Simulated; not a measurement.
# Pb: the cell at several levels of theory

Cell and atoms of the known phase of Pb (Fm-3m) with 1 atoms a cell are relaxed in turn with PBE and r2SCAN.

Code: an electronic-structure code. PAW datasets, plane waves, zero pressure. Computed at 0 K without zero-point motion; spin polarisation is off.

3 further runs of the same task are left out: 3 set aside as unsound or not needed.

**Experimental background.**

Face-centred cubic lead: measured values for comparison with calculation

The experimental lattice constant is quoted as 4.95 Å [5] and the nearest-neighbour distance as 3.5 Å [7]; the two agree geometrically. The former matches the usual room-temperature constant, which thermal expansion and zero-point motion put roughly 0.04 Å above that of a static lattice.

X-ray photoemission places Pb 4f₇/₂ at 136.86 eV below the Fermi level in a sputter-cleaned foil [1], and at 136.9 eV in a film of nominally 8 nm on the carbon buffer layer of SiC, at room temperature [2]. The film's 4f spin-orbit splitting is 4.86 eV [2], a direct check on the treatment of the core. In a partly oxidised Sn-Pb deposit on silicon, the metallic components lie at 136.9 and 141.9 eV, with C 1s set to 284.5 eV [3]. Their separation of 5.0 eV is a less suitable reference for pure lead, since the deposit is mixed and its spectrum also holds oxide components.

Tunnelling at 2.1 K between a silver-capped lead tip and film shows strong-coupling features at 4.5 and 8.5 meV, measured from the gap edge at 2Δ and matched to transverse and longitudinal phonons [4]. They are best set beside peaks in the phonon density of states, not single modes.

The superconducting transition lies at about 7.24 K in the resistance of a 200 nm film [9], and is quoted as 7.2 K for elemental lead at ambient pressure [5]. The specific-heat jump of 44.6 ± 0.5 mJ/mol/K comes from AC calorimetry in a pressure cell, which the source calls semi-quantitative because of the pressure medium and addenda [5]. The stated error is therefore no measure of absolute accuracy, and the value lies below the 52.9 to 57.5 mJ/mol/K that the source cites from the literature, which are the better reference.

The resistivity of a 50 nm film rises by 27.8 μΩ cm between 7 and 300 K, against a published bulk value of 21 μΩ cm [6]; it is a doubtful test of bulk transport.

Photoemission below 70 K from films on Bi-terminated Si(111) gives in-plane quantum-well masses of 2.75, 3.17 and 2.09 mₑ at 10, 12 and 19 monolayers; the 12-layer state lies 690 meV below the Fermi level [8]. These call for slab calculations that include the interface.

Sources

[1] "Unusual Valence State in the Antiperovskites Sr$_3$SnO and Sr$_3$PbO Revealed by X-ray Photoelectron Spectroscopy" (2019, arXiv:1909.12270)
[2] "Momentum microscopy of Pb-intercalated graphene on SiC: charge neutrality and electronic structure of interfacial Pb" (2022, arXiv:2204.07650)
[3] "Sn/Pb ratio variation in spherical structures deposited on silicon surface using plasma focus" (2023, doi:10.1016/j.heliyon.2023.e17098)
[4] "Josephson scanning tunneling microscopy: A local and direct probe of the superconducting order parameter" (2009, arXiv:0909.3112)
[5] "Use of Cernox thermometers in AC specific heat measurements under pressure" (2019, arXiv:1901.05089)
[6] "Vortex configurations in a Pb/Cu microdot with a 2x2 antidot cluster" (1998, arXiv:cond-mat/9806072)
[7] "On the floating of the topological surface state on top of a thick lead layer: The case of the Pb/Bi2Se3 interface" (2023, arXiv:2308.13316)
[8] "Controlling the effective mass of quantum well states in Pb/Si(111) by interface engineering" (2010, arXiv:1010.5371)
[9] "Experimental verification of contact-size estimates in point-contact spectroscopy on superconductor/ferromagnet heterocontacts" (2012, arXiv:1209.2821)

The runs below aren't set against these values.

## (1) The system as given

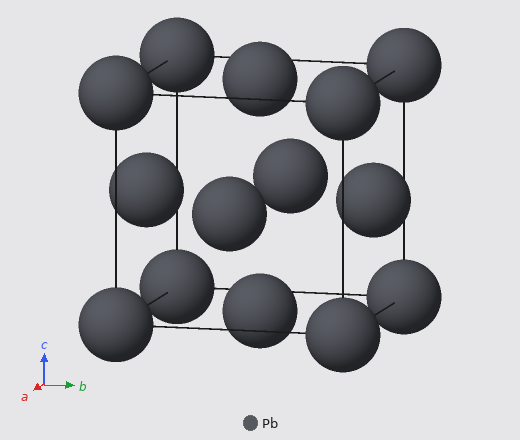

The cell seen slightly off an axis (lead dark grey). The conventional cell is drawn.

As a file:

```cif
data_structure
_symmetry_space_group_name_H-M 'Fm-3m'
_symmetry_Int_Tables_number 225
_cell_length_a 4.9500
_cell_length_b 4.9500
_cell_length_c 4.9500
_cell_angle_alpha 90.000
_cell_angle_beta 90.000
_cell_angle_gamma 90.000
_cell_volume 121.29
loop_
_atom_site_label
_atom_site_type_symbol
_atom_site_symmetry_multiplicity
_atom_site_Wyckoff_symbol
_atom_site_fract_x
_atom_site_fract_y
_atom_site_fract_z
_atom_site_occupancy
Pb1 Pb 4 a 0.00000 0.00000 0.00000 1
```

## (2) Relaxation with PBE

input.yaml

```yaml
crystal:
  lattice:
    - [0.0, 2.47502, 2.47502]
    - [2.47502, 0.0, 2.47502]
    - [2.47502, 2.47502, 0.0]
  atoms:
    - { symbol: Pb, position: [0.0, 0.0, 0.0] }
kpoints:
  mp_grid: { grid: [8, 8, 8] }
hamiltonian:
  xc: pbe
scf:
  occupations: { method: fermi_dirac, width: 0.02 }
relax:
  f_tol: 0.005
  cell: {}
```

Started as:

```console
> dft run input.yaml --threads 1 --pin off --max-ram 2304MiB --backend cpu --events-out ev --progress --plain --runs-dir out
```

The program printed, shortened:

```text
Warning: RAYON_NUM_THREADS=1 ignored (pool sized by the plan → 1); use --threads N
[...]
Pseudopotentials: kind: paw
Pseudopotential: Pb, paw, valence charge 14, recommended cutoff 420 eV (normal), Pb.paw
Functional definition: PBE
[...]
Crystal: 1 atoms, lattice volume = 30.323 Å³
Basis set: ecut = 420 eV, 609 PW (Γ), exchange–correlation on 48×48×48 points (8 copies of the dense FFT grid, shifted against one another)
Bands: 11, of which v1, the nominal top of the filled ones, is band 7 counted from 1 (6 counted from 0)
Symmetry: 48 space group operations
Space group: Fm-3m (ITA 225), of the structure as read, at distance tolerance 3.1e-5 Å
k-points: 29 of 512
[...]
SCF iter   1: F=—  HF=-11906.417954 eV  |F-HF|=—  |Δ(HF+E_count)|=         —  Δρ=8.05e-4  dr2=1.24e-4  ethr=1.77e-3  ⟨swp⟩=6.0  Hψ=2100  notcnv=0
[...]
relax step   1: F+E_penalty+E_count = -11906.41761659 eV  Δ(F+E_penalty+E_count) = +0.000e0 eV  max|allowed force component| = 0.000e0 eV/Å  Δτ_max = 0.0000 Å  P = +2.636 GPa  Ω = 30.323 Å³  (6 SCF iters, dr2 threshold 1.00e-7 eV, accepted)
[...]
relax step   3: F+E_penalty+E_count = -11906.43088943 eV  Δ(F+E_penalty+E_count) = -7.654e-5 eV  max|allowed force component| = 0.000e0 eV/Å  Δτ_max = 0.0000 Å  P = -0.016 GPa  Ω = 32.068 Å³  energy of the carried Pulay correction = -2.410e-4 eV  (2 SCF iters, dr2 threshold 6.38e-8 eV, accepted)
[...]
relax step   4: F+E_penalty+E_count = -11906.43113593 eV  Δ(F+E_penalty+E_count) = -2.465e-4 eV  max|allowed force component| = 0.000e0 eV/Å  Δτ_max = 0.0000 Å  P = -0.017 GPa  Ω = 32.068 Å³  stress off target by 1.66e-2 GPa  SCF on the basis re-selected at this cell (its energy is not [...]
SCF converged after 5 iterations
Free energy (F): -11906.431136 eV
[...]
E sigma→0 (E₀):  -11906.430963 eV
Entropy (-TS):   -0.000346 eV (-0.346 meV/atom)
Fermi energy:    9.982295 eV
[...]
--- Forces (eV/Å), atoms counted from 1 ---
  atom   1  Pb    -0.00000000     0.00000000    -0.00000000
[...]
--- Stress (GPa, compression-positive) ---
       -0.016597       0.000000       0.000000
        0.000000      -0.016597      -0.000000
        0.000000       0.000000      -0.016597
  P = ⅓ Tr σ = -0.0166 GPa (-0.166 kbar)
--- Relaxed structure (3 steps of the walk, 3 accepted, 1 SCFs on fresh bases) ---
  F+E_penalty+E_count = -11906.43113593 eV   max|allowed force component| = 0.000e0 eV/Å   (the final SCF, on the basis selected at the relaxed cell)
  cell:  # Å, volume = 32.0682 Å³
    - [-1.477657889539721e-33, 2.521630855698752, 2.521630855698752]
    - [2.521630855698752, -1.1464587074015077e-33, 2.521630855698752]
    - [2.521630855698752, 2.521630855698752, -3.8215290246716924e-34]
  atoms:
    - { symbol: Pb, position: [0.0, 0.0, 0.0] }
```

Wall time 2 s (1 thread of Arm Neoverse V2, shared host); peak memory 0.27 GiB.

The steps:

| step | energy change (meV/atom) | largest force (eV/Å) | pressure (GPa) | volume (Å³/atom) |
| --- | --- | --- | --- | --- |
| 1 | 0.0 | 0.0000 | 2.64 | 30.323 |
| 2 | -13.2 | 0.0000 | -0.16 | 32.180 |
| 3 | -13.3 | 0.0000 | -0.02 | 32.068 |
| 4 | -13.5 | 0.0000 | -0.02 | 32.068 |

Step 4 solves the same cell on a plane-wave basis chosen anew, so the energy can jump there without a move.

The table lists every geometry solved, with passes on a fresh basis, whose energies don't compare exactly with the rows above.

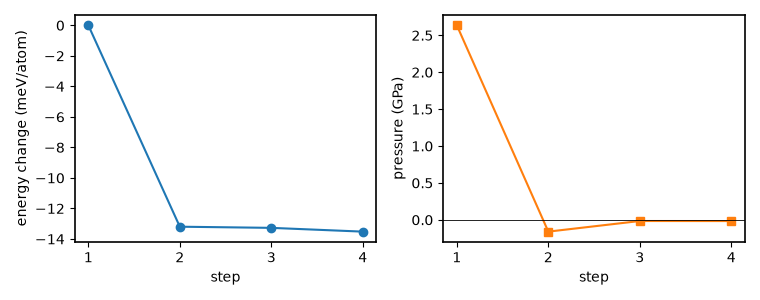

Energy (left) and pressure (right) by step.

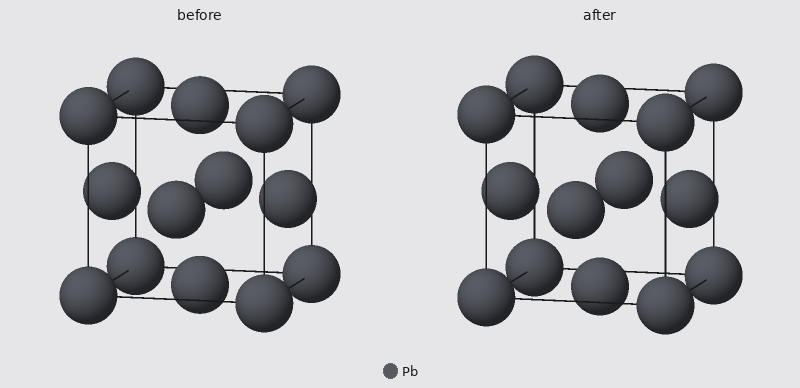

Start and end of the relaxation side by side.

|  | before | after | change |
| --- | --- | --- | --- |
| a (Å) | 4.950 | 5.043 | +1.88 % |
| volume (Å³/atom) | 30.323 | 32.068 | +5.76 % |
| shortest distance (Å) | 3.500 | 3.566 | +1.88 % |
| space group | Fm-3m | Fm-3m | same |

## (3) Relaxing with r2SCAN

Start: the result of step 2.

input.yaml

```yaml
crystal:
  lattice:
    - [0.0, 2.5216308557, 2.5216308557]
    - [2.5216308557, 0.0, 2.5216308557]
    - [2.5216308557, 2.5216308557, 0.0]
  atoms:
    - { symbol: Pb, position: [0.0, 0.0, 0.0] }
kpoints:
  mp_grid: { grid: [8, 8, 8] }
hamiltonian:
  xc: r2scan
scf:
  occupations: { method: fermi_dirac, width: 0.02 }
relax:
  f_tol: 0.005
  cell: {}
```

Started as:

```console
> dft run input.yaml --threads 1 --pin off --max-ram 2304MiB --backend cpu --events-out ev --progress --plain --runs-dir out
```

The program printed:

```text
Warning: RAYON_NUM_THREADS=1 ignored (pool sized by the plan → 1); use --threads N
Engine: dft, aarch64-unknown-linux-gnu
[... 1 set-up line as earlier in the session ...]
Pseudopotential: Pb, paw, valence charge 14, recommended cutoff 500 eV (meta_gga), Pb.paw
Functional definition: r2SCAN
  parameter k0 = 0.174
  parameter k1 = 0.065
  parameter a1 = 4.9479
  exchange = r2scan_x(k0 = k0, k1 = k1, a1 = a1)
  correlation = r2scan_c
Crystal: 1 atoms, lattice volume = 32.068 Å³
Basis set: ecut = 500 eV, 869 PW (Γ), exchange–correlation on 108×108×108 points (64 copies of the dense FFT grid, shifted against one another)
Bands: 11, of which v1, the nominal top of the filled ones, is band 7 counted from 1 (6 counted from 0)
[... 1 set-up line as earlier in the session ...]
Space group: Fm-3m (ITA 225), of the structure as read, at distance tolerance 3.2e-5 Å
k-points: 29 of 512
Non-local potential: Pb, projectors of the file, l = 0: 2, l = 1: 2, l = 2: 2, l = 3: 2
PAW form: soft (Blöchl's): semilocal exchange-correlation on the pseudo side does not see the compensation charge
PAW frozen core: Pb, regenerated for the run's functional (the file was generated under x = pbe(κ = 0.804, μ = 0.2195149727645171), c = pbe(β = 0.06672455060314922))
PAW one-centre angular grid: Pb, 590 points (default); XC on 160 Gauss nodes
Initial density: superposition of atomic densities (neutral atoms: chi_scale 0, normalization atom), corrected by the library's trained network
Initial wavefunctions: pseudopotential atomic-orbital guess
Functional: x = r2scan, c = r2scan; τ floored in thin density (d = 2e-4 eV/Å³)
SCF iter   1: F=—  HF=-11920.871705 eV  |F-HF|=—  |Δ(HF+E_count)|=         —  Δρ=6.32e-3  dr2=9.37e-3  dr2_τ=4.63e-4  ethr=1.77e-3  ⟨swp⟩=6.1  Hψ=2204  notcnv=0
preconditioner: auto → none  [insulator: Δε(μ)=0.348 eV  Ē_g=20.720 eV  σ=0.020 eV  W_gap=0.96  n_scr=8 (ndim 8)  ℏωp=24.5 eV  f_vac=0.000  D(μ)=0.19/eV (n_scr^D=0)  ε∞_Penn≈2.4]
SCF iter   2: F=—  HF=-11920.869368 eV  |F-HF|=—  |Δ(HF+E_count)|=   2.34e-3  Δρ=1.19e-3  dr2=2.22e-4  dr2_τ=6.54e-5  ethr=6.70e-5  ⟨swp⟩=2.8  Hψ=902  notcnv=0  defer=8
SCF iter   3: F=—  HF=-11920.869645 eV  |F-HF|=—  |Δ(HF+E_count)|=   2.77e-4  Δρ=4.70e-4  dr2=3.91e-5  dr2_τ=3.27e-6  ethr=1.59e-6  ⟨swp⟩=3.0  Hψ=603  notcnv=0  defer=8
SCF iter   4: F=—  HF=-11920.869718 eV  |F-HF|=—  |Δ(HF+E_count)|=   7.27e-5  Δρ=2.43e-5  dr2=1.66e-7  dr2_τ=1.06e-8  ethr=2.79e-7  ⟨swp⟩=3.0  Hψ=525  notcnv=0  defer=8
iter 5 did not close the SCF: its close was put off for the readings that it lacked (scf_convergence_deferred on its scf_iter line)
SCF iter   5: F=-11920.869718 eV  HF=-11920.869718 eV  |F-HF|=5.68e-10  |Δ(HF+E_count)|=   2.20e-7  Δρ=3.58e-6  dr2=3.20e-9  dr2_τ=6.33e-10  ethr=1.18e-9  ⟨swp⟩=2.0  Hψ=509  notcnv=0  defer=8
SCF iter   6: F=-11920.869718 eV  HF=-11920.869718 eV  |F-HF|=1.53e-10  |Δ(HF+E_count)|=   2.38e-9  Δρ=4.33e-7  dr2=2.62e-11  dr2_τ=2.82e-12  ethr=2.29e-11  ⟨swp⟩=1.7  Hψ=999  notcnv=0
SCF 1 converged in 6 iterations: F = -11920.869718 eV  dr2 = 2.62e-11
relax step   1: F+E_penalty+E_count = -11920.86971791 eV  Δ(F+E_penalty+E_count) = +0.000e0 eV  max|allowed force component| = 0.000e0 eV/Å  Δτ_max = 0.0000 Å  P = -1.095 GPa  Ω = 32.068 Å³  (6 SCF iters, dr2 threshold 1.00e-7 eV, accepted)
Crystal: 1 atoms, lattice volume = 31.260 Å³
Basis set: ecut = 500 eV, 821 PW (Γ), exchange–correlation on 108×108×108 points (64 copies of the dense FFT grid, shifted against one another)
Initial density: handed on by an earlier stage of this run
Initial wavefunctions: those handed on with the density
iter 1 solved again at ethr=9.33e-8 eV; its pass at ethr=3.10e-3 eV (dr2=1.31e-5 eV) is discarded
SCF iter   1: F=—  HF=-11920.859744 eV  |F-HF|=—  |Δ(HF+E_count)|=         —  Δρ=1.79e-4  dr2=1.13e-5  dr2_τ=3.46e-3  ethr=9.33e-8  ⟨swp⟩=3.1  Hψ=2886  notcnv=0
automatic band count: iteration 1 solves 10 bands in place of 11: the levels show a gap, and the empty bands left out lie too high to hold charge; the band table lists the bands solved (type scf.n_extra_bands for more)
preconditioner: auto → none  [insulator: Δε(μ)=0.301 eV  Ē_g=19.219 eV  σ=0.020 eV  W_gap=0.96  n_scr=8 (ndim 8)  ℏωp=24.9 eV  f_vac=0.000  D(μ)=0.19/eV (n_scr^D=0)  ε∞_Penn≈2.7]
SCF iter   2: F=—  HF=-11920.872532 eV  |F-HF|=—  |Δ(HF+E_count)|=   1.28e-2  Δρ=8.82e-5  dr2=2.23e-6  dr2_τ=1.52e-7  ethr=8.11e-8  ⟨swp⟩=3.2  Hψ=696  notcnv=0
SCF iter   3: F=—  HF=-11920.872539 eV  |F-HF|=—  |Δ(HF+E_count)|=   6.35e-6  Δρ=3.73e-5  dr2=3.88e-7  dr2_τ=1.56e-8  ethr=1.59e-8  ⟨swp⟩=2.6  Hψ=453  notcnv=0
SCF iter   4: F=-11920.872540 eV  HF=-11920.872540 eV  |F-HF|=3.82e-8  |Δ(HF+E_count)|=   1.08e-6  Δρ=3.62e-6  dr2=3.05e-9  dr2_τ=2.78e-9  ethr=7.14e-10  ⟨swp⟩=5.2  Hψ=1052  notcnv=0
SCF 2 converged in 4 iterations: F = -11920.872540 eV  dr2 = 3.05e-9
relax step   2: F+E_penalty+E_count = -11920.87253963 eV  Δ(F+E_penalty+E_count) = -2.822e-3 eV  max|allowed force component| = 0.000e0 eV/Å  Δτ_max = 0.0000 Å  P = +0.012 GPa  Ω = 31.260 Å³  energy of the carried Pulay correction = +2.251e-5 eV  (4 SCF iters, dr2 threshold 1.00e-7 eV, accepted)
Initial wavefunctions: pseudopotential atomic-orbital guess (no wavefunctions were taken with the density)
iter 1 solved again at ethr=7.85e-9 eV; its pass at ethr=3.10e-3 eV (dr2=1.10e-6 eV) is discarded
SCF iter   1: F=—  HF=-11920.872519 eV  |F-HF|=—  |Δ(HF+E_count)|=         —  Δρ=1.08e-5  dr2=7.52e-9  dr2_τ=2.18e-8  ethr=7.85e-9  ⟨swp⟩=3.6  Hψ=3247  notcnv=0
preconditioner: auto → none  [insulator: Δε(μ)=0.303 eV  Ē_g=20.726 eV  σ=0.020 eV  W_gap=0.96  n_scr=8 (ndim 8)  ℏωp=24.9 eV  f_vac=0.000  D(μ)=0.19/eV (n_scr^D=0)  ε∞_Penn≈2.4]
SCF iter   2: F=—  HF=-11920.872519 eV  |F-HF|=—  |Δ(HF+E_count)|=   8.85e-8  Δρ=5.44e-6  dr2=2.27e-9  dr2_τ=3.39e-10  ethr=5.37e-11  ⟨swp⟩=2.0  Hψ=516  notcnv=0
SCF iter   3: F=—  HF=-11920.872519 eV  |F-HF|=—  |Δ(HF+E_count)|=   7.30e-9  Δρ=5.74e-7  dr2=1.05e-10  dr2_τ=1.16e-11  ethr=1.62e-11  ⟨swp⟩=2.5  Hψ=493  notcnv=0
SCF iter   4: F=-11920.872519 eV  HF=-11920.872519 eV  |F-HF|=8.37e-11  |Δ(HF+E_count)|=  2.71e-10  Δρ=1.14e-7  dr2=4.12e-12  dr2_τ=1.28e-12  ethr=1.00e-12  ⟨swp⟩=3.9  Hψ=1436  notcnv=0
SCF 3 converged in 4 iterations: F = -11920.872519 eV  dr2 = 4.12e-12
relax step   3: F+E_penalty+E_count = -11920.87251902 eV  Δ(F+E_penalty+E_count) = +2.061e-5 eV  max|allowed force component| = 0.000e0 eV/Å  Δτ_max = 0.0000 Å  P = +0.012 GPa  Ω = 31.260 Å³  stress off target by 1.16e-2 GPa  SCF on the basis re-selected at this cell (its energy is not comparable with the rows above)  (4 SCF iters)
basis re-selected at this cell: Δ(F+E_penalty+E_count) = +2.061e-5 eV, ΔP = -0.000 GPa vs the last step (what re-selecting the basis moved, of the pressure what is left beyond the Pulay correction that the steps carried, after the strain that the cell walked since its last selection, with what the two solves' SCF thresholds leave and, on support functions, any second-order correction that the steps lacked; it is no measure of the basis error at this ecutwfc). This SCF's stress stands 1.16e-2 GPa from its target on what of the cell is left free (relax.cell.stress_tol is 5.00e-2 GPa) and its largest allowed force component is 0.00e0 eV/Å (relax.f_tol is 5.00e-3 eV/Å): within both
SCF converged after 4 iterations
Free energy (F): -11920.872519 eV
Harris-Foulkes:  -11920.872519 eV  (|F-HF|=8.37e-11)
Internal energy: -11920.872177 eV  (E = F + TS)
E sigma→0 (E₀):  -11920.872348 eV
Entropy (-TS):   -0.000342 eV (-0.342 meV/atom)
Fermi energy:    10.331670 eV
--- Per-component energies (eV) ---
  E_band       = -51.214927
  E_kinetic    = 288.210881
  E_local      = -1037.537137  (includes V_loc(G=0)·N_el)
  E_nonlocal   = 350.282728
  E_hartree    = 412.695607
  E_xc         = -207.966356
  E_vxc        = -144.947589  (∫ρ·V_xc dr)
  E_paw        = -10433.659988  (= ΣΔE_a)
  E_vpaw       = -343.370022  (= ΣTr[D̂ρ^β])
  E_aug_tail   = 0.000019  (compensation charges beyond the density's cutoff)
  E_vtau       = 10.755048  (kinetic-family band-sum trace: ∫τ·v_τ [+ j·A + Jᵃ·Aᵃ] dr)
  E_ewald      = -1293.863433
  E_core_change = 0.965502  (= ΣΔE_core)
  E_smearing   = -0.000342  (= −TS)
  E_closure    = 0.000000  (closes the sum)
  Σ components = -11920.872519   (vs F -11920.872519, Δ=0.00e0)
--- Forces (eV/Å), atoms counted from 1 ---
  atom   1  Pb    -0.00000000     0.00000000     0.00000000
  max |Σ_I F_I| component: 1.31e-31 eV/Å
--- Stress (GPa, compression-positive) ---
        0.011558       0.000000       0.000000
        0.000000       0.011558       0.000000
        0.000000       0.000000       0.011558
  P = ⅓ Tr σ = 0.0116 GPa (0.116 kbar)
--- Relaxed structure (2 steps of the walk, 2 accepted, 1 SCFs on fresh bases) ---
  F+E_penalty+E_count = -11920.87251902 eV   max|allowed force component| = 0.000e0 eV/Å   (the final SCF, on the basis selected at the relaxed cell)
  cell:  # Å, volume = 31.2599 Å³
    - [7.643058049343385e-35, 2.500263128078425, 2.500263128078425]
    - [2.500263128078425, 3.057223219737354e-34, 2.500263128078425]
    - [2.500263128078425, 2.500263128078425, -3.3119918213821335e-34]
  atoms:
    - { symbol: Pb, position: [0.0, 0.0, 0.0] }
```

Wall time 4.9 s (1 thread of Arm Neoverse V2, shared host); peak memory 0.36 GiB.

The path of the relaxation:

```
step  energy change (meV/atom)  largest force (eV/Å)  pressure (GPa)  volume (Å³/atom)
   1                       0.0                0.0000           -1.09            32.068
   2                      -2.8                0.0000            0.01            31.260
   3                      -2.8                0.0000            0.01            31.260
```

The table lists every geometry solved, with passes on a fresh basis, whose energies don't compare exactly with the rows above.

|  | before | after | change |
| --- | --- | --- | --- |
| a (Å) | 5.043 | 5.001 | -0.85 % |
| volume (Å³/atom) | 32.068 | 31.260 | -2.52 % |
| shortest distance (Å) | 3.566 | 3.536 | -0.85 % |
| space group | Fm-3m | Fm-3m | same |

## (4) All levels compared

```
 level  a (Å)  volume (Å³/atom)  space group  SCF geometries
   PBE  5.043            32.068        Fm-3m               4
r2SCAN  5.001            31.260        Fm-3m               3
```

What this shows: The first relaxation changed the volume by +5.8 % from the start. r2SCAN gives the smallest cell and PBE the largest; they differ by 2.6 % in volume, a mean of 0.9 % in length.
